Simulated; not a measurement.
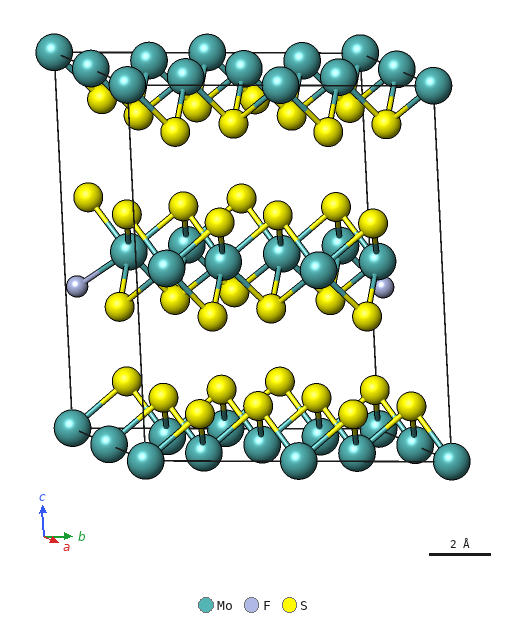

Fig. 1: The structure (ball-and-stick view of the cell of the calculation, seen slightly off an axis). An atom can appear more than once, as a periodic image. Near neighbours in the periodic cell (some may lie outside the picture): Mo has 6 S at 2.40 to 2.43 Å; Mo has 1 F at 2.14 to 2.38 Å and 5 S at 2.37 to 2.43 Å; F has 3 Mo at 2.14 to 2.38 Å; S has 3 Mo at 2.37 to 2.43 Å.

**Mo16S31F (charge +1): single-point calculation (part 1 of 3)**

Mo16S31F (defect cell, 48 atoms in the cell, total charge +1), computed with DFT PBE, scalar-relativistic, plane waves, PAW, spin-polarised.

The structure derives from an entry of the Crystallography Open Database.

What the program printed:
```
Engine: dft, x86_64-unknown-linux-gnu
Pseudopotentials: kind: paw
Pseudopotential: Mo, paw, valence charge 14, recommended cutoff 420 eV (normal), Mo.paw
Pseudopotential: F, paw, valence charge 7, recommended cutoff 420 eV (normal), F.paw
Pseudopotential: S, paw, valence charge 6, recommended cutoff 420 eV (normal), S.paw
Functional definition: PBE
  parameter kappa = 0.804
  parameter beta = 0.06672455060314922
  exchange = pbe_x(kappa = kappa, mu = beta*pi^2/3)
  correlation = pbe_c(beta = beta)
Crystal: 48 atoms, lattice volume = 850.942 Å³
Basis set: ecut = 420 eV, 16681 PW (Γ), exchange–correlation on 90×150×180 points (8 copies of the dense FFT grid, shifted against one another)
Bands: 257, of which v1, the nominal top of the filled ones, is band 208 counted from 1 (207 counted from 0)
Symmetry: 1 space group operations
Space group: P1 (ITA 1), of the structure as read, at distance tolerance 9.5e-5 Å
Magnetic group: BNS 1.1 (UNI 1), of the structure as read, at distance tolerance 9.5e-5 Å
k-points: 2
Non-local potential: Mo, projectors of the file, l = 0: 3, l = 1: 2, l = 2: 2, l = 3: 1
Non-local potential: F, projectors of the file, l = 0: 2, l = 1: 2, l = 2: 1
Non-local potential: S, projectors of the file, l = 0: 2, l = 1: 2, l = 2: 2
PAW form: soft (Blöchl's): semilocal exchange-correlation on the pseudo side does not see the compensation charge
PAW one-centre angular grid: Mo, 590 points (default); XC on 64 Gauss nodes
PAW one-centre angular grid: F, 110 points (default); XC on 64 Gauss nodes
PAW one-centre angular grid: S, 110 points (default); XC on 64 Gauss nodes
Starting moments: Σ|m| = 0.8 μB on 4 of 48 sites
Initial wavefunctions: pseudopotential atomic-orbital guess
Functional: x = pbe(κ = 0.804, μ = 0.2195149727645171), c = pbe(β = 0.06672455060314922)
SCF iter   1: F=—  HF=-108116.450729 eV  |F-HF|=—  |Δ(HF+E_count)|=         —  Δρ=7.04e-2 (↑7.04e-2 ↓6.69e-2)  dr2=3.01e2  dr2_m=4.78e-2  M=0.000 μB ∫|m|=0.233 μB  β_m=0.30  ethr=3.10e-3  ⟨swp⟩=6.0  Hψ=3949  notcnv=0
Mixer restart at iter 1: flushing history
preconditioner: auto → Resta (q_TF=auto, 2.422 Å⁻¹)  ε∞=7.6  [insulator: Δε(μ)=0.338 eV  Ē_g=8.403 eV  σ=0.050 eV  W_gap=1.00  n_scr=212 (ndim 8)  ℏωp=21.6 eV  f_vac=0.003  D(μ)=0.00/eV (n_scr^D=0)  ε∞_Penn≈7.6]
spin=Collinear: Resta preconditioning applied to the charge; magnetization (m = ρ↑ − ρ↓) channel mixes plain (no charge-response kernel on spin).
SCF iter   2: F=—  HF=-108121.096524 eV  |F-HF|=—  |Δ(HF+E_count)|=    4.65e0  Δρ=2.47e-2 (↑2.46e-2 ↓2.47e-2)  dr2=4.07e1  dr2_m=4.05e-2  M=0.000 μB ∫|m|=0.162 μB  β_m=0.33  ethr=3.10e-3  ⟨swp⟩=3.8  Hψ=2750  notcnv=0  defer=162
SCF iter   3: F=—  HF=-108118.002153 eV  |F-HF|=—  |Δ(HF+E_count)|=    3.09e0  Δρ=1.40e-2 (↑1.34e-2 ↓1.40e-2)  dr2=1.18e1  dr2_m=2.05e-2  M=0.000 μB ∫|m|=0.114 μB  β_m=0.46  ethr=3.10e-3  ⟨swp⟩=4.0  Hψ=2177  notcnv=0  defer=160
SCF iter   4: F=—  HF=-108118.363655 eV  |F-HF|=—  |Δ(HF+E_count)|=   3.62e-1  Δρ=6.24e-3 (↑6.02e-3 ↓6.24e-3)  dr2=2.16e0  dr2_m=1.35e-3  M=0.000 μB ∫|m|=0.043 μB  β_m=0.57  ethr=2.84e-3  ⟨swp⟩=4.5  Hψ=1833  notcnv=0  defer=169
SCF iter   5: F=—  HF=-108118.804139 eV  |F-HF|=—  |Δ(HF+E_count)|=   4.40e-1  Δρ=2.67e-3 (↑2.67e-3 ↓2.64e-3)  dr2=5.93e-1  dr2_m=4.10e-5  M=0.004 μB ∫|m|=0.021 μB  β_m=0.57  ethr=5.19e-4  ⟨swp⟩=7.0  Hψ=2105  notcnv=0  defer=168
SCF iter   6: F=—  HF=-108118.799762 eV  |F-HF|=—  |Δ(HF+E_count)|=   4.38e-3  Δρ=1.48e-3 (↑1.48e-3 ↓1.45e-3)  dr2=1.44e-1  dr2_m=1.64e-5  M=0.007 μB ∫|m|=0.013 μB  β_m=0.62  ethr=1.42e-4  ⟨swp⟩=3.5  Hψ=1765  notcnv=0  defer=169
SCF iter   7: F=—  HF=-108118.801446 eV  |F-HF|=—  |Δ(HF+E_count)|=   1.68e-3  Δρ=8.41e-4 (↑8.41e-4 ↓8.26e-4)  dr2=5.29e-2  dr2_m=1.33e-5  M=0.013 μB ∫|m|=0.017 μB  β_m=0.65  ethr=3.47e-5  ⟨swp⟩=3.0  Hψ=1615  notcnv=0  defer=169
SCF iter   8: F=—  HF=-108118.805018 eV  |F-HF|=—  |Δ(HF+E_count)|=   3.57e-3  Δρ=4.17e-4 (↑3.75e-4 ↓4.17e-4)  dr2=1.70e-2  dr2_m=1.67e-5  M=0.022 μB ∫|m|=0.025 μB  β_m=0.62  ethr=1.27e-5  ⟨swp⟩=2.0  Hψ=1644  notcnv=0  defer=169
SCF iter   9: F=—  HF=-108118.806425 eV  |F-HF|=—  |Δ(HF+E_count)|=   1.41e-3  Δρ=2.71e-4 (↑2.45e-4 ↓2.71e-4)  dr2=1.06e-3  dr2_m=3.05e-4  M=0.066 μB ∫|m|=0.072 μB  β_m=0.77  ethr=4.08e-6  ⟨swp⟩=2.0  Hψ=1526  notcnv=0  defer=169
SCF iter  10: F=—  HF=-108118.808135 eV  |F-HF|=—  |Δ(HF+E_count)|=   1.71e-3  Δρ=4.00e-4 (↑4.00e-4 ↓3.85e-4)  dr2=8.80e-4  dr2_m=1.11e-3  M=0.148 μB ∫|m|=0.163 μB  β_m=0.77  ethr=2.54e-7  ⟨swp⟩=2.2  Hψ=1795  notcnv=0  defer=169
SCF iter  11: F=—  HF=-108118.809287 eV  |F-HF|=—  |Δ(HF+E_count)|=   1.15e-3  Δρ=4.67e-4 (↑4.67e-4 ↓3.83e-4)  dr2=2.14e-3  dr2_m=1.27e-3  M=0.224 μB ∫|m|=0.254 μB  β_m=0.89  ethr=2.11e-7  ⟨swp⟩=2.5  Hψ=1860  notcnv=0  defer=169
SCF iter  12: F=-108118.807618 eV  HF=-108118.809726 eV  |F-HF|=2.11e-3  |Δ(HF+E_count)|=   4.39e-4  Δρ=2.07e-4 (↑1.95e-4 ↓2.07e-4)  dr2=2.63e-3  dr2_m=2.79e-5  M=0.277 μB ∫|m|=0.344 μB  β_m=0.78  ethr=2.11e-7  ⟨swp⟩=3.5  Hψ=2318  notcnv=0  defer=169
SCF iter  13: F=-108118.809060 eV  HF=-108118.809547 eV  |F-HF|=4.87e-4  |Δ(HF+E_count)|=   1.79e-4  Δρ=2.48e-4 (↑1.96e-4 ↓2.48e-4)  dr2=5.38e-4  dr2_m=3.49e-4  M=0.285 μB ∫|m|=0.367 μB  β_m=0.67  ethr=2.11e-7  ⟨swp⟩=3.0  Hψ=2084  notcnv=0  defer=169
SCF iter  14: F=-108118.809592 eV  HF=-108118.809622 eV  |F-HF|=2.97e-5  |Δ(HF+E_count)|=   7.51e-5  Δρ=2.79e-5 (↑2.65e-5 ↓2.79e-5)  dr2=4.57e-5  dr2_m=1.58e-6  M=0.263 μB ∫|m|=0.328 μB  β_m=0.75  ethr=1.29e-7  ⟨swp⟩=2.5  Hψ=1860  notcnv=0  defer=169
SCF iter  15: F=-108118.809609 eV  HF=-108118.809620 eV  |F-HF|=1.10e-5  |Δ(HF+E_count)|=   1.45e-6  Δρ=3.02e-5 (↑2.47e-5 ↓3.02e-5)  dr2=1.69e-5  dr2_m=4.24e-6  M=0.260 μB ∫|m|=0.324 μB  β_m=0.72  ethr=1.10e-8  ⟨swp⟩=2.2  Hψ=1831  notcnv=0  defer=169
SCF iter  16: F=-108118.809618 eV  HF=-108118.809622 eV  |F-HF|=4.31e-6  |Δ(HF+E_count)|=   1.97e-6  Δρ=1.41e-5 (↑1.41e-5 ↓1.34e-5)  dr2=5.74e-6  dr2_m=9.96e-7  M=0.263 μB ∫|m|=0.331 μB  β_m=0.71  ethr=4.07e-9  ⟨swp⟩=2.5  Hψ=1860  notcnv=0  defer=169
SCF iter  17: F=-108118.809619 eV  HF=-108118.809623 eV  |F-HF|=3.47e-6  |Δ(HF+E_count)|=   6.06e-7  Δρ=7.23e-6 (↑6.69e-6 ↓7.23e-6)  dr2=4.11e-6  dr2_m=1.65e-8  M=0.262 μB ∫|m|=0.329 μB  β_m=0.58  ethr=1.38e-9  ⟨swp⟩=2.2  Hψ=1859  notcnv=0  defer=169
SCF iter  18: F=-108118.809623 eV  HF=-108118.809623 eV  |F-HF|=5.88e-8  |Δ(HF+E_count)|=   2.76e-7  Δρ=3.41e-6 (↑3.41e-6 ↓2.21e-6)  dr2=2.80e-7  dr2_m=2.17e-8  M=0.262 μB ∫|m|=0.329 μB  β_m=0.79  ethr=9.88e-10  ⟨swp⟩=2.0  Hψ=1202  notcnv=0  defer=169
SCF iter  19: F=-108118.809622 eV  HF=-108118.809623 eV  |F-HF|=3.09e-7  |Δ(HF+E_count)|=   8.07e-8  Δρ=2.50e-6 (↑2.50e-6 ↓1.98e-6)  dr2=3.68e-7  dr2_m=7.38e-9  M=0.262 μB ∫|m|=0.329 μB  β_m=0.79  ethr=6.74e-11  ⟨swp⟩=2.2  Hψ=1815  notcnv=0  defer=169
SCF iter  20: F=-108118.809623 eV  HF=-108118.809623 eV  |F-HF|=1.02e-7  |Δ(HF+E_count)|=   1.00e-8  Δρ=1.40e-6 (↑1.40e-6 ↓9.76e-7)  dr2=1.20e-7  dr2_m=2.68e-9  M=0.262 μB ∫|m|=0.329 μB  β_m=0.63  ethr=6.74e-11  ⟨swp⟩=2.0  Hψ=1454  notcnv=0  defer=169
SCF iter  21: F=-108118.809623 eV  HF=-108118.809623 eV  |F-HF|=9.07e-9  |Δ(HF+E_count)|=   6.17e-9  Δρ=6.40e-7 (↑6.40e-7 ↓3.82e-7)  dr2=1.42e-8  dr2_m=4.47e-10  M=0.262 μB ∫|m|=0.329 μB  β_m=0.82  ethr=2.40e-11  ⟨swp⟩=10.0  Hψ=4781  notcnv=0
SCF iter  22: F=-108118.809623 eV  HF=-108118.809623 eV  |F-HF|=1.64e-9  |Δ(HF+E_count)|=   1.16e-9  Δρ=2.10e-7 (↑2.03e-7 ↓2.10e-7)  dr2=2.52e-9  dr2_m=2.34e-11  M=0.262 μB ∫|m|=0.329 μB  ethr=3.42e-12  ⟨swp⟩=2.0  Hψ=1871  notcnv=0
SCF 1 converged in 22 iterations: F = -108118.809623 eV  dr2 = 2.52e-9
  greatest PAW one-centre occupation: 0.998 electrons in one spin orbital (limit 2), on the Mo atom at site 9 (counted from 0), in its partial waves of l = 0
```

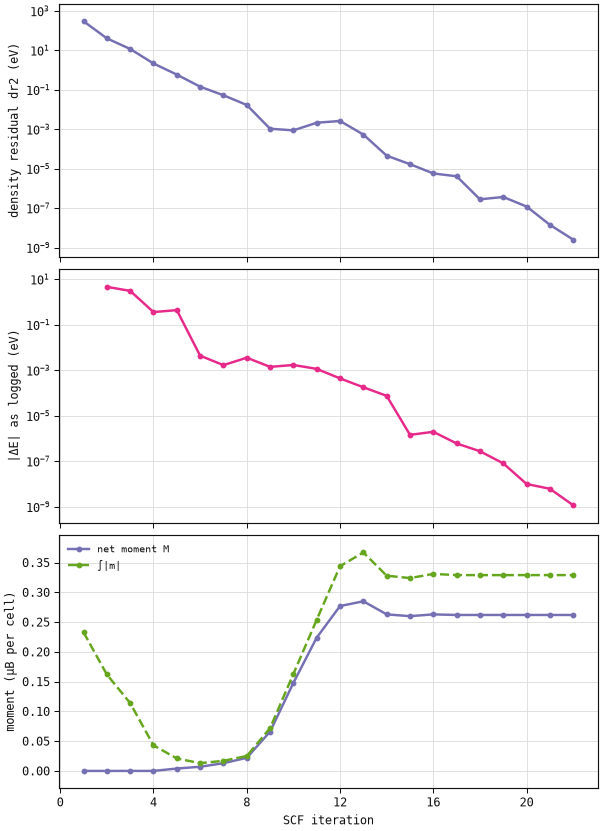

Fig. 2: Convergence of the self-consistent field: density residual dr2, size of the energy change and magnetic moment against the SCF iteration. The residual comes down, with one marked jump up, by a factor of about 2.5, at step 11. The net moment goes from 0.0 to 0.3 μB per cell.

```
at 1 of the mixer's solves, the last at iteration 11, it left a direction of its history that read negative out of its fit and stepped the other way along it
SCF converged after 22 iterations
Magnetization: 0.2620 μB (208.1310 up, 207.8690 down)
Absolute magnetization: 0.3302 μB (∫|ρ↑−ρ↓|, with the PAW one-centre terms)
Spin contamination: 0.0010 ħ² per cell (⟨S²⟩ above its minimum at these occupations)
Per-site moments (μB) at R_I (Å): [(0.0017228117602849334, 0.9908142723377857), (0.0011815753033422554, 0.9917432103439369), (0.0012655208247911891, 0.9912777779199583), (0.0653435292495359, 0.9787422132949547), (0.0012123229599088482, 0.9915639385346507), (0.06702811345335034, 0.9780717260175381), (0.0012017105510672094, 0.9913850983922003), (-0.001267364755127593, 0.9903338802364708), (0.0014975227524675655, 0.9914430633438759), (0.004761703117475407, 0.9911095925475827), (0.0011374593890116746, 0.9914725514639376), (0.003448395055609647, 0.991513273878073), (0.0017110361115665108, 0.9917829282270452), (0.0034559635993864977, 0.9915229400498887), (0.012075364725968459, 0.8822192085998969), (-0.00233614166419292, 0.9882255502605429), (0.018552399061524963, 0.8822192085998969), (-0.0009680414007842786, 0.9882255502605429), (0.0016133399854802825, 0.9869149175477171), (0.0002220091060799098, 0.9912777779199583), (0.0014702813395111951, 0.9868049683671837), (0.00017144700717355708, 0.9918127859341971), (-0.0005998443141998426, 0.9913617673211697), (0.000207903581961886, 0.9913850983922003), (-5.339875045370825e-6, 0.991513273878073), (0.00015292441128551487, 0.991521213894522), (5.802272279660183e-5, 0.9857198641709899), (0.00023489760056235898, 0.9914725514639376), (-4.667602636582327e-6, 0.9857462402318187), (0.0001753235642647777, 0.9916473241205012), (0.00026124338300673926, 0.9908142723377857), (0.00027638955101195675, 0.9919954592442761), (0.0009118167297187268, 0.9787058520696434), (-0.002323765659501054, 0.9853136550945206), (-0.0004564765218149513, 0.9787422132949547), (0.00010546755803149376, 0.9915639385346507), (-0.00043843227813899517, 0.9787973863066972), (0.0002358514766802314, 0.9913533127727894), (-0.00013608640919159732, 0.9924844721059932), (0.0001758352587542102, 0.9914430633438759), (0.00013855960817094314, 0.9915229400498887), (0.00014378637929226624, 0.991654767072293), (-8.312353116072091e-5, 0.987582690433339), (0.0003794999449465081, 0.9918011990811493), (-6.569329432679258e-5, 0.9884479983385225), (9.313114550119113e-5, 0.9915458641952839), (0.00030490277407079907, 0.9917785108631343), (0.0005336281963319563, 0.9917058463302386)]
Free energy (F): -108118.809623 eV
Harris-Foulkes:  -108118.809623 eV  (|F-HF|=1.64e-9)
Internal energy: -108118.791631 eV  (E = F + TS)
E sigma→0 (E₀):  -108118.800627 eV
Entropy (-TS):   -0.017991 eV (-0.375 meV/atom)
Fermi energy:    10.888115 eV
--- Per-component energies (eV) ---
  E_band       = -2561.582376
  E_kinetic    = 10577.457270
  E_local      = -31961.985126  (includes V_loc(G=0)·N_el)
  E_nonlocal   = 3229.017865
  E_hartree    = 12293.376164
  E_xc         = -6027.812024
  E_vxc        = -6480.717164  (∫ρ·V_xc dr)
  E_paw        = -70022.680838  (= ΣΔE_a)
  E_vpaw       = -2512.114947  (= ΣTr[D̂ρ^β])
  E_aug_tail   = 0.002685  (compensation charges beyond the density's cutoff)
  E_ewald      = -26206.167626
  E_smearing   = -0.017991  (= −TS)
  E_closure    = 0.000000  (closes the sum)
  E_deformation_potential = 17.002964  (in the stress; not in F)
  Σ components = -108118.809623   (vs F -108118.809623, Δ=0.00e0)
```

The run behind this (48 atoms in its input) took 1.7 min of wall time on 4 threads of AMD EPYC 9R45 (Zen 5), with a peak memory of 3.6 GiB. The command was `dft run input.yaml --threads 4 --pin off --max-ram 10240MiB --backend cpu --events-out ev --progress --plain --runs-dir out`. The host was shared, and the program was a development build.
